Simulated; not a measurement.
# A sum rule for SiC

Moissanite 3C (SiC), cubic, space group F4̄3m (No. 216); a = 4.358 Å. The program computed the response with PBE, for independent particles, on a mesh of 10 × 10 × 10 k-points, with Gaussian lines of 0.17 eV full width.

All transitions between bands add to the electrons' share of the dielectric constant, ε∞, each weighted by the inverse of its energy.

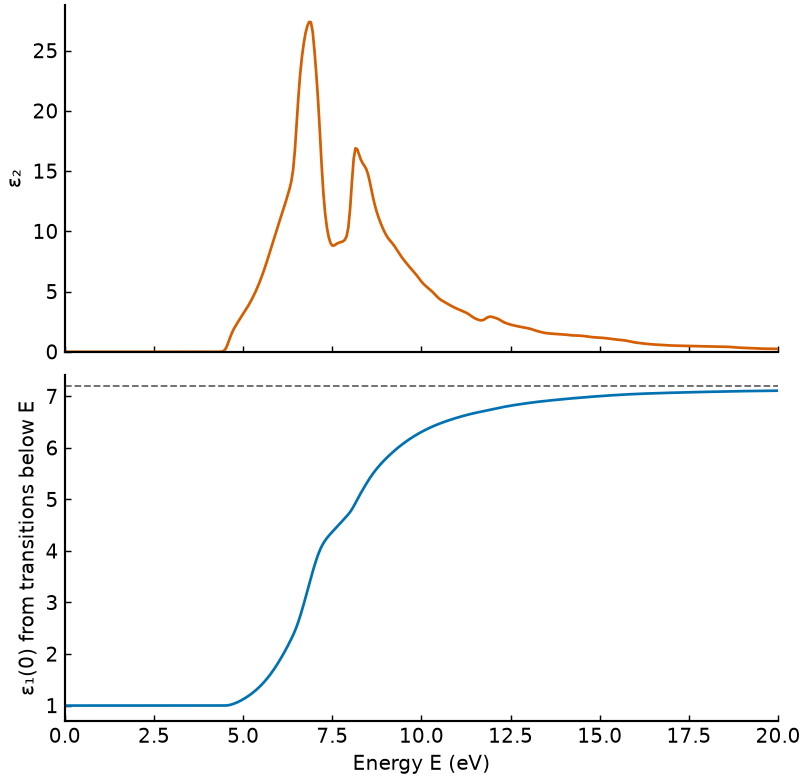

The lower curve adds up the transitions by ε₁(0) = 1 + (2/π) ∫ ε₂(E)/E dE, from zero to the energy on the axis. The dashed line marks where the run's own curve of ε₁ starts, 7.19. Half of what exceeds 1 is reached at 7.2 eV; transitions above 10 eV add 0.89. The integral ends at 7.11, so a small part comes from transitions beyond the plot. Weighted with E instead of 1/E, the same integral counts electrons: up to 20 eV it comes to 6.2 electrons for each SiC.

Without local fields ε∞ as a rule comes out larger than with them. The attraction between electron and hole is left out; it would move strength to lower energies. Since PBE tends to underestimate gaps, a measured ε∞ is probably lower.

Run time: 1.9 s on 4 threads of Intel Xeon Platinum 8488C (Sapphire Rapids), shared host (SCF and optical response, PBE, SiC, 2 atoms, k-mesh 9×9×9, cutoff 420 eV, dense mesh 10×10×10).
